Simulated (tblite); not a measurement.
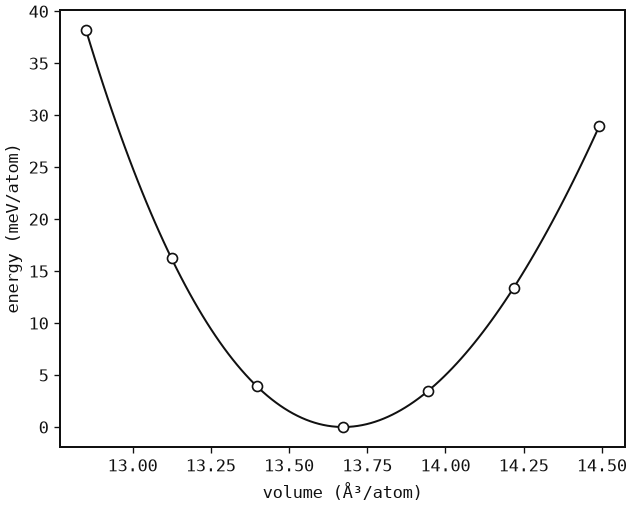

Method: tight-binding or semiempirical theory, no spin polarisation; energies at scaled volumes of the given cell, shape and fractions fixed, counted from the fit's minimum, third-order Birch-Murnaghan fit (tblite 0.8.0). Level: GFN1-xTB.

k mesh 1×1×1; occupations Fermi–Dirac; smearing width 0.05 eV; potentials the method's own minimal valence basis; program settings supercell 4,4,4.

Starting cell:
```cif
data_structure
_symmetry_space_group_name_H-M 'P 1'
_symmetry_Int_Tables_number 1
_cell_length_a 2.6840
_cell_length_b 2.6840
_cell_length_c 2.6840
_cell_angle_alpha 60.000
_cell_angle_beta 60.000
_cell_angle_gamma 60.000
_cell_volume 13.67
loop_
_atom_site_label
_atom_site_type_symbol
_atom_site_fract_x
_atom_site_fract_y
_atom_site_fract_z
_atom_site_occupancy
Rh1 Rh 0.00000 0.00000 0.00000 1
```

**Figure.** Energy against volume for Rh, space group Fm-3m (No. 225).

A third-order Birch–Murnaghan fit gives V0 = 13.67 Å³/atom, B0 = 216 GPa and B′ = 5.7. The energy is 38.21 meV/atom at volume 12.85 Å³/atom and 28.94 meV/atom at 14.49 Å³/atom; the lowest computed point is at volume 13.67 Å³/atom (−0.01 meV/atom), in a single well.

Caveats: gamma point supercell.

Input of the run:
```
import json
import numpy as np
from ase import Atoms
from ase.units import Bohr, Hartree, GPa, kB
from tblite.interface import Calculator

atoms = Atoms(['Rh'],
    cell=[[0.0000000000, 1.8978500000, 1.8978500000],
     [1.8978500000, 0.0000000000, 1.8978500000],
     [1.8978500000, 1.8978500000, 0.0000000000]],
    scaled_positions=[[0.0000000000, 0.0000000000, 0.0000000000]],
    pbc=True)
n = len(atoms)
atoms = atoms.repeat((4, 4, 4))
calc = Calculator("GFN1-xTB", atoms.numbers, atoms.positions / Bohr, charge=0, uhf=0,
                  lattice=atoms.cell[:] / Bohr, periodic=atoms.pbc)
calc.set("accuracy", 1.0)
calc.set("temperature", 580.2 * kB / Hartree)
calc.set("max-iter", 150)
res = calc.singlepoint()
energy = res.get("energy") * Hartree
forces = -res.get("gradient") * Hartree / Bohr
stress = res.get("virial") * Hartree / atoms.get_volume() / GPa
levels, occ = np.atleast_2d(res.get("orbital-energies")) * Hartree, np.atleast_2d(res.get("orbital-occupations"))
print(f"energy per atom {energy / len(atoms):.6f} eV, pressure {-np.trace(stress) / 3:.3f} GPa")
for s, f, c in zip(atoms.symbols[:n], forces, res.get("charges")):
    print(f"{s:2s} force {f[0]:10.5f} {f[1]:10.5f} {f[2]:10.5f} eV/A  charge {c:8.4f}")
json.dump(dict(energy=energy, forces=forces.tolist(), stress=stress.tolist(), charges=res.get("charges").tolist(),
               levels=levels.tolist(), occupations=occ.tolist()), open("results.json", "w"))
```

Launched with:
```bash
python run.py
```

Time and hardware: 8 timed runs behind this needed 4.6 to 33 s of wall time each (median 4.8 s), on one thread of Arm Neoverse V1. The hosts were shared, so the times are rough.
